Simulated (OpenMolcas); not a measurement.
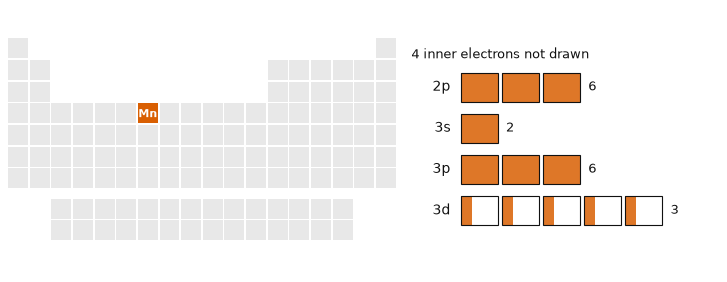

Left, the place of manganese in the periodic table; right, the outer shells of the leading configuration of the lowest level: a box for each of the 2l + 1 orbitals, shaded by the share of the shell that is filled, with the electron count at the right.

# Multiconfigurational calculation for Mn⁴⁺

Mn⁴⁺, among 6 point charges of −2 e at 1.82 Å, tetragonal octahedron (D4h), axial distortion 1.09, whose field is part of the energies. Computed at this level: state-averaged CASSCF, active space 3 electrons in the shell 3d, basis ANO-RCC-VDZP, DKH2 scalar Hamiltonian, spin-orbit coupling by RASSI with atomic mean-field integrals (OpenMolcas).

Input:
```
&GATEWAY
Coord
1

Mn 0.0 0.0 0.0
Basis=ANO-RCC-VDZP
Group=XYZ
NoMove
AngMom=0.0 0.0 0.0
AMFI
XField
3 Angstrom 0
1.820000 0.000000 0.000000 -2.000000
0.000000 1.820000 0.000000 -2.000000
0.000000 0.000000 1.983800 -2.000000
&SEWARD
&RASSCF
FileOrb=start.orb
Symmetry=1
Spin=4
nActEl=3 0 0
Inactive=3 6
Ras2=5 0
CIRoot=10 10 1
SDav=10
CIMx=300
Iter=120 100
PrWF=0.3
OrbListing=Nothing
MaxOrb=0
>>> COPY $Project.JobIph JOB001
&RASSCF
FileOrb=start.orb
Symmetry=1
Spin=2
nActEl=3 0 0
Inactive=3 6
Ras2=5 0
CIRoot=40 40 1
SDav=40
CIMx=300
Iter=120 100
PrWF=0.3
OrbListing=Nothing
MaxOrb=0
>>> COPY $Project.JobIph JOB002
&RASSI
NrOfJobIphs=2 10 40
1 2 3 4 5 6 7 8 9 10
1 2 3 4 5 6 7 8 9 10 11 12 13 14 15 16 17 18 19 20 21 22 23 24 25 26 27
28 29 30 31 32 33 34 35 36 37 38 39 40
IphNames
JOB001
JOB002
EJob
SpinOrbit
DIPRint=1.0
SOCoupling=1000.0
Subsets=2
Property=9
'ANGMOM' 1 'ANGMOM' 2 'ANGMOM' 3 'MLTPL  1' 1 'MLTPL  1' 2 'MLTPL  1' 3
'AMFI' 1 'AMFI' 2 'AMFI' 3
SOProperty=3
'ANGMOM' 1 'ANGMOM' 2 'ANGMOM' 3
```

The file start.orb holds starting orbitals from an earlier step. A driver script formed the levels outside the program, from RASSI's spin-orbit matrix and the active-space energies, averaged over the components of each term or state.

Command:
```bash
OMP_NUM_THREADS=1 MOLCAS_MEM=1689 MOLCAS_PROJECT=a pymolcas a.inp > a.log  # once for each step of the input, in one work folder
```

Log (extracts):
```
--- SEWARD ---
Basis set label: MN.ANO-RCC...5S4P2D1F.

      Electronic valence basis set:
      ------------------
      Associated Effective Charge  25.000000 au
      Associated Actual Charge     25.000000 au
      Nuclear Model: Point charge

      Shell  nPrim  nBasis  Cartesian Spherical Contaminant
         s      21       5        X
         p      15       4        X
         d      10       2                 X
         f       6       1                 X
                  Relativistic Douglas-Kroll-Hess integrals:
                    - DKH order of Hamiltonian: 2
                    - DKH order of Properties : 0
                  Atomic mean-field integrals
--- RASSCF ---
Wave function specifications:
      -----------------------------

      Number of closed shell electrons          18
      Number of electrons in active shells       3
      Max number of holes in RAS1 space          0
      Max nr of electrons in RAS3 space          0
      Number of inactive orbitals                9
      Number of active orbitals                  5
      Number of secondary orbitals              20
      Spin quantum number                      1.5
      State symmetry                             1
Orbital specifications:
      -----------------------

      Symmetry species                           1   2
                                                ag  au
      Frozen orbitals                            0   0
      Inactive orbitals                          3   6
      Active orbitals                            5   0
      RAS1 orbitals                              0   0
      RAS2 orbitals                              5   0
      RAS3 orbitals                              0   0
      Secondary orbitals                         7  13
      Deleted orbitals                           0   0
      Number of basis functions                 15  19
      Number of CSFs                            10
      Number of root(s) required                10
      Iter CI   SX   CI       RASSCF       Energy    max ROT     max BLB   max BLB  Level Ln srch  Step   QN
          iter iter root      energy       change     param      element    value   shift minimum  type update
 Nr of preliminary CI iterations:   1
      Total energies have been shifted. Add                -1000.00 au
        1   1    7    0  -166.69560222    0.00E+00   2.47E-01*   5  11 2 -5.96E-01*  0.00   0.00    SX    NO
        2   1    6    0  -167.08417128   -3.89E-01*  3.85E-02    6  12 2  2.12E-01*  0.17   0.00    SX    NO
        3   1    6    0  -167.09842267   -1.43E-02*  2.09E-02    5  11 2 -3.40E-02*  0.09   0.00    SX    NO
        4   1    6    0  -167.09969083   -1.27E-03* -7.35E-03    6  12 2  1.74E-02*  0.12   0.00    SX    NO
        5   1    6    0  -167.09987925   -1.88E-04* -2.06E-03    5  11 2 -6.16E-03*  0.11   0.73    QN   YES
        6   1    4    0  -167.09991076   -3.15E-05* -1.28E-04    1  10 2  3.79E-05   0.11   1.01    QN   YES
        7   1    4    0  -167.09991076   -2.04E-09   6.23E-05    6  10 1 -2.86E-05   0.11   0.57    QN   YES
      Convergence after  7 iterations
        8   1    4    0  -167.09991076   -2.95E-09   6.23E-05    6  12 2  2.66E-06   0.11   0.57    QN   YES
      Natural orbitals and occupation numbers for root  1
      sym 1:   0.000000   1.000000   1.000000   1.000000   0.000000
      Natural orbitals and occupation numbers for root  2
      sym 1:   0.947173   0.052827   1.000000   0.947173   0.052827
      Natural orbitals and occupation numbers for root  3
      sym 1:   1.000000   0.947173   0.947173   0.052827   0.052827
::    RASSCF root number  1 Total energy:  -1167.14653458
::    RASSCF root number  2 Total energy:  -1167.13248320
::    RASSCF root number  3 Total energy:  -1167.13248320
::    RASSCF root number  4 Total energy:  -1167.12861262
::    RASSCF root number  5 Total energy:  -1167.11831359
::    RASSCF root number  6 Total energy:  -1167.11796361
::    RASSCF root number  7 Total energy:  -1167.11796361
::    RASSCF root number  8 Total energy:  -1167.04263540
::    RASSCF root number  9 Total energy:  -1167.03105890
::    RASSCF root number 10 Total energy:  -1167.03105890
--- RASSCF ---
Wave function specifications:
      -----------------------------

      Number of closed shell electrons          18
      Number of electrons in active shells       3
      Max number of holes in RAS1 space          0
      Max nr of electrons in RAS3 space          0
      Number of inactive orbitals                9
      Number of active orbitals                  5
      Number of secondary orbitals              20
      Spin quantum number                      0.5
      State symmetry                             1
Orbital specifications:
      -----------------------

      Symmetry species                           1   2
                                                ag  au
      Frozen orbitals                            0   0
      Inactive orbitals                          3   6
      Active orbitals                            5   0
      RAS1 orbitals                              0   0
      RAS2 orbitals                              5   0
      RAS3 orbitals                              0   0
      Secondary orbitals                         7  13
      Deleted orbitals                           0   0
      Number of basis functions                 15  19
      Number of CSFs                            40
      Number of root(s) required                40
      Iter CI   SX   CI       RASSCF       Energy    max ROT     max BLB   max BLB  Level Ln srch  Step   QN
          iter iter root      energy       change     param      element    value   shift minimum  type update
 Nr of preliminary CI iterations:   1
      Total energies have been shifted. Add                -1000.00 au
        1   1    5    0  -166.96645662    0.00E+00   1.46E-02    7  14 1 -1.17E-02*  0.10   0.00    SX    NO
        2   1    5    0  -166.96716052   -7.04E-04* -3.39E-03    5  11 2 -1.12E-02*  0.08   0.00    SX    NO
        3   1    5    0  -166.96721788   -5.74E-05* -1.55E-03    5  11 2  3.25E-03*  0.09   0.00    SX    NO
        4   1    5    0  -166.96722608   -8.20E-06* -5.74E-04    5  11 2 -1.37E-03*  0.09   0.00    SX    NO
        5   1    5    0  -166.96722730   -1.22E-06* -1.62E-04    5  11 2  5.19E-04*  0.09   0.72    QN   YES
        6   1    3    0  -166.96722752   -2.15E-07*  4.42E-06    4  10 1 -1.04E-06   0.09   1.00    QN   YES
        7   1    3    0  -166.96722752   -6.82E-12   1.91E-06    4  10 1  7.87E-07   0.09   0.59    QN   YES
      Convergence after  7 iterations
        8   1    3    0  -166.96722752   -6.37E-12   1.91E-06    4   9 2  3.69E-08   0.09   0.59    QN   YES
      Natural orbitals and occupation numbers for root  1
      sym 1:   0.103497   0.938008   0.938008   0.788554   0.231932
      Natural orbitals and occupation numbers for root  2
      sym 1:   0.151134   0.872050   0.872050   0.940610   0.164157
      Natural orbitals and occupation numbers for root  3
      sym 1:   0.202472   0.846034   0.955423   0.693833   0.302238
::    RASSCF root number  1 Total energy:  -1167.04572362
::    RASSCF root number  2 Total energy:  -1167.04379004
::    RASSCF root number  3 Total energy:  -1167.04311838
::    RASSCF root number  4 Total energy:  -1167.04311838
::    RASSCF root number  5 Total energy:  -1167.04075592
::    RASSCF root number  6 Total energy:  -1167.03776458
::    RASSCF root number  7 Total energy:  -1167.03325335
::    RASSCF root number  8 Total energy:  -1167.03325335
::    RASSCF root number  9 Total energy:  -1167.03292968
::    RASSCF root number 10 Total energy:  -1167.01746936
::    RASSCF root number 11 Total energy:  -1167.01746936
::    RASSCF root number 12 Total energy:  -1167.01549470
::    RASSCF root number 13 Total energy:  -1167.01515884
::    RASSCF root number 14 Total energy:  -1167.00790165
::    RASSCF root number 15 Total energy:  -1167.00667049
::    RASSCF root number 16 Total energy:  -1167.00667049
::    RASSCF root number 17 Total energy:  -1167.00078157
::    RASSCF root number 18 Total energy:  -1167.00022671
::    RASSCF root number 19 Total energy:  -1166.99975555
::    RASSCF root number 20 Total energy:  -1166.99975555
::    RASSCF root number 21 Total energy:  -1166.99757708
::    RASSCF root number 22 Total energy:  -1166.99757708
::    RASSCF root number 23 Total energy:  -1166.99458580
::    RASSCF root number 24 Total energy:  -1166.99127196
::    RASSCF root number 25 Total energy:  -1166.98618265
::    RASSCF root number 26 Total energy:  -1166.98242854
::    RASSCF root number 27 Total energy:  -1166.98242854
::    RASSCF root number 28 Total energy:  -1166.97412349
::    RASSCF root number 29 Total energy:  -1166.91700479
::    RASSCF root number 30 Total energy:  -1166.91683312
--- RASSI ---
SPIN-FREE ENERGIES:
  (Shifted by EMIN (a.u.) =      -1167.1465345769)

 SF State       Relative EMIN(au)   Rel lowest level(eV)    D:o, cm**(-1)      L_eff

     1             0.0000000000        0.0000000000              0.0000         3.0
     2             0.0140513757        0.3823574103           3083.9205         3.0
     3             0.0140513757        0.3823574103           3083.9205         3.0
     4             0.0179219526        0.4876811752           3933.4139         3.0
     5             0.0282209888        0.7679322260           6193.7911         3.0
     6             0.0285709702        0.7774557050           6270.6031         3.0
     7             0.0285709702        0.7774557050           6270.6031         3.0
    11             0.1008109559        2.7432058596          22125.4474         4.0
    12             0.1027445408        2.7958213845          22549.8202         4.0
    13             0.1034161966        2.8140980694          22697.2316         4.0
    14             0.1034161966        2.8140980694          22697.2316         4.0
     8             0.1038991810        2.8272407450          22803.2345         1.1
    15             0.1057786565        2.8783838799          23215.7317         4.1
    16             0.1087699948        2.9597823402          23872.2545         4.0
    17             0.1132812296        3.0825392943          24862.3561         4.0
    18             0.1132812296        3.0825392943          24862.3561         4.0
    19             0.1136048963        3.0913467116          24933.3927         4.0
     9             0.1154756754        3.1422532048          25343.9813         1.0
    10             0.1154756754        3.1422532048          25343.9813         1.0
    20             0.1290652140        3.5120433882          28326.5403         4.1
    21             0.1290652140        3.5120433882          28326.5403         4.1
    22             0.1310398814        3.5657768262          28759.9297         4.7
    23             0.1313757385        3.5749159637          28833.6418         4.5
    24             0.1386329244        3.7723940530          30426.4100         4.2
    25             0.1398640847        3.8058956320          30696.6184         3.5
    26             0.1398640847        3.8058956320          30696.6184         3.5
    27             0.1457530091        3.9661414260          31989.0879         2.2
    28             0.1463078716        3.9812400038          32110.8662         4.1
    29             0.1467790248        3.9940607376          32214.2724         4.7
    30             0.1467790248        3.9940607376          32214.2724         4.7
    31             0.1489574932        4.0533398822          32692.3909         4.1
    32             0.1489574932        4.0533398822          32692.3909         4.1
    33             0.1519487734        4.1347367637          33348.9010         2.9
    34             0.1552626161        4.2249110160          34076.2054         4.8
    35             0.1603519246        4.3633981557          35193.1795         3.3
    36             0.1641060404        4.4655528509          36017.1127         3.2
    37             0.1641060404        4.4655528509          36017.1127         3.2
    38             0.1724110835        4.6915445853          37839.8590         3.4
    39             0.2295297860        6.2458236629          50375.9652         3.0
    40             0.2297014554        6.2504950229          50413.6422         3.0
Eigenvalues of complex Hamiltonian:
   -----------------------------------
  (Shifted by EMIN (a.u.) =      -1167.1465345769)

 SO State       Relative EMIN(au)   Rel lowest level(eV)    D:o, cm**(-1)     J-value

     1            -0.0005156585        0.0000000000              0.0000         2.5
     2            -0.0005156585        0.0000000000              0.0000         2.5
     3            -0.0004595156        0.0015277262             12.3219         2.4
     4            -0.0004595156        0.0015277262             12.3219         2.4
     5             0.0125500236        0.3555353208           2867.5858         2.3
     6             0.0125500236        0.3555353208           2867.5858         2.3
     7             0.0136844773        0.3864053802           3116.5696         2.8
     8             0.0136844773        0.3864053802           3116.5696         2.8
     9             0.0143384733        0.4042015179           3260.1051         2.6
    10             0.0143384733        0.4042015179           3260.1051         2.6
    11             0.0149259915        0.4201887027           3389.0504         2.5
    12             0.0149259915        0.4201887027           3389.0504         2.5
    13             0.0173237897        0.4854361141           3915.3063         2.4
    14             0.0173237897        0.4854361141           3915.3063         2.4
    15             0.0178413050        0.4995184237           4028.8878         2.4
    16             0.0178413050        0.4995184237           4028.8878         2.4
    17             0.0267056220        0.7407287772           5974.3805         2.3
    18             0.0267056220        0.7407287772           5974.3805         2.3
    19             0.0269122365        0.7463510450           6019.7271         2.5
    20             0.0269122365        0.7463510450           6019.7271         2.5
    21             0.0283701233        0.7860221645           6339.6963         3.0
    22             0.0283701233        0.7860221645           6339.6963         3.0
    23             0.0292054243        0.8087518635           6523.0237         2.7
    24             0.0292054243        0.8087518635           6523.0237         2.7
    25             0.0299478398        0.8289540182           6685.9651         3.8
    26             0.0299478398        0.8289540182           6685.9651         3.8
    27             0.0308438520        0.8533357516           6882.6170         3.9
    28             0.0308438520        0.8533357516           6882.6170         3.9
    29             0.1001960930        2.7405063697          22103.6745         3.3
    30             0.1001960930        2.7405063697          22103.6745         3.3
    31             0.1016498984        2.7800664303          22422.7479         3.3
    32             0.1016498984        2.7800664303          22422.7479         3.3
    33             0.1032937497        2.8247979013          22783.5316         2.5
    34             0.1032937497        2.8247979013          22783.5316         2.5
    35             0.1034271007        2.8284265662          22812.7987         2.4
    36             0.1034271007        2.8284265662          22812.7987         2.4
    37             0.1040316032        2.8448759193          22945.4717         3.3
    38             0.1040316032        2.8448759193          22945.4717         3.3
    39             0.1041169142        2.8471973486          22964.1953         3.5
    40             0.1041169142        2.8471973486          22964.1953         3.5
    41             0.1052141489        2.8770546249          23205.0105         2.4
Weights of the five most important spin-orbit-free states for each spin-orbit state.

 SO State  Total energy (au)           Spin-free states, spin, and weights
 -------------------------------------------------------------------------------------------------------
    1        -0.000516       1 1.5  0.9683    3 1.5  0.0148    2 1.5  0.0148    4 1.5  0.0014   19 0.5  0.0002
    2        -0.000516       1 1.5  0.9683    2 1.5  0.0148    3 1.5  0.0148    4 1.5  0.0014   19 0.5  0.0002
    3        -0.000460       1 1.5  0.9760    4 1.5  0.0118    3 1.5  0.0055    2 1.5  0.0055    6 1.5  0.0002
    4        -0.000460       1 1.5  0.9760    4 1.5  0.0118    2 1.5  0.0055    3 1.5  0.0055    7 1.5  0.0002
    5         0.012550       2 1.5  0.4867    3 1.5  0.4867    1 1.5  0.0089    6 1.5  0.0081    7 1.5  0.0081
    6         0.012550       3 1.5  0.4867    2 1.5  0.4867    1 1.5  0.0089    7 1.5  0.0081    6 1.5  0.0081
    7         0.013684       3 1.5  0.4853    2 1.5  0.4853    1 1.5  0.0203    5 1.5  0.0062    7 1.5  0.0011
    8         0.013684       3 1.5  0.4853    2 1.5  0.4853    1 1.5  0.0203    5 1.5  0.0062    6 1.5  0.0011
    9         0.014338       2 1.5  0.4822    3 1.5  0.4822    5 1.5  0.0186    1 1.5  0.0101    6 1.5  0.0030
   10         0.014338       3 1.5  0.4822    2 1.5  0.4822    5 1.5  0.0186    1 1.5  0.0101    7 1.5  0.0030
   11         0.014926       2 1.5  0.4880    3 1.5  0.4880    7 1.5  0.0088    6 1.5  0.0088    5 1.5  0.0045
   12         0.014926       2 1.5  0.4880    3 1.5  0.4880    7 1.5  0.0088    6 1.5  0.0088    5 1.5  0.0045
```

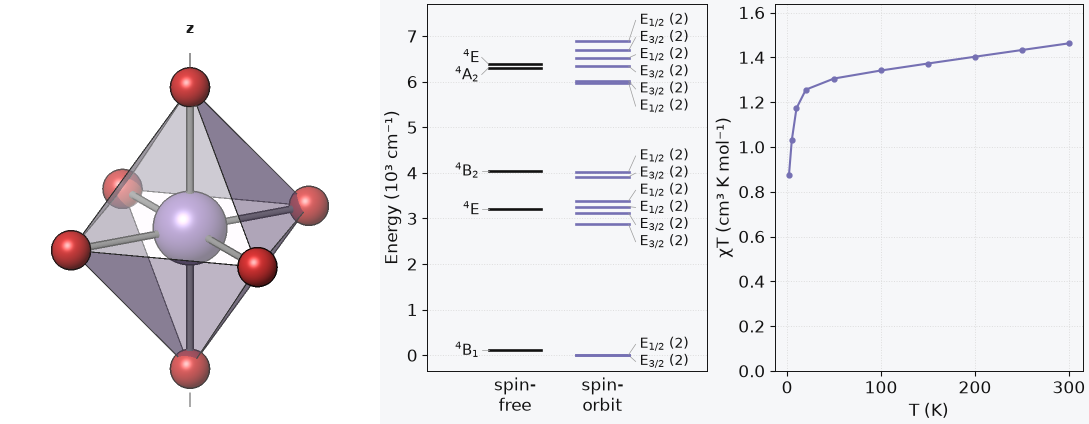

Mn⁴⁺ (3d³) among 6 point charges of −2 e at 1.82 Å, arranged as: tetragonal octahedron (D4h), axial distortion 1.09, with its levels and susceptibility. Labels give the representation in O, Td, D4 or D3 as the site allows (double group for half-integer spin) where it could be assigned and, in brackets, the degeneracy; spin-free states, where drawn, share the zero of the spin-orbit levels. Powder susceptibility by Van Vleck's formula. The ground level is E₃/₂, a Kramers doublet, 100 % from states of spin multiplicity 4. Its principal g values are 1.70, 3.28 and 3.28, easy-plane. The next level lies at 12 cm⁻¹ (E₁/₂). The lowest spin-free state is ⁴B₁, from the free-ion F term; of the same spin there follow at 3,080 cm⁻¹ (⁴E), 3,930 cm⁻¹ (⁴B₂) and 6,190 cm⁻¹ (⁴A₂) above it. χT is 0.874 cm³ K mol⁻¹ at 2 K and 1.46 at 300 K, an effective moment of 3.42 μB.

Summary:

| quantity | value |
| --- | --- |
| outcome | converged |
| energy of the lowest spin-free term | −1167.14653 hartree |
| energy of the lowest spin-orbit level | −1167.14705 hartree |
| largest spread among components of a term | 0.0 cm⁻¹ |
| hardware | 1 CPU thread, shared host |
| wall time | 9.3 s |

Remarks:

Without dynamic correlation the splittings between terms come out too large, often by 20 to 50 %. Limits: point charges lack covalency, field too small at true ligand charges.
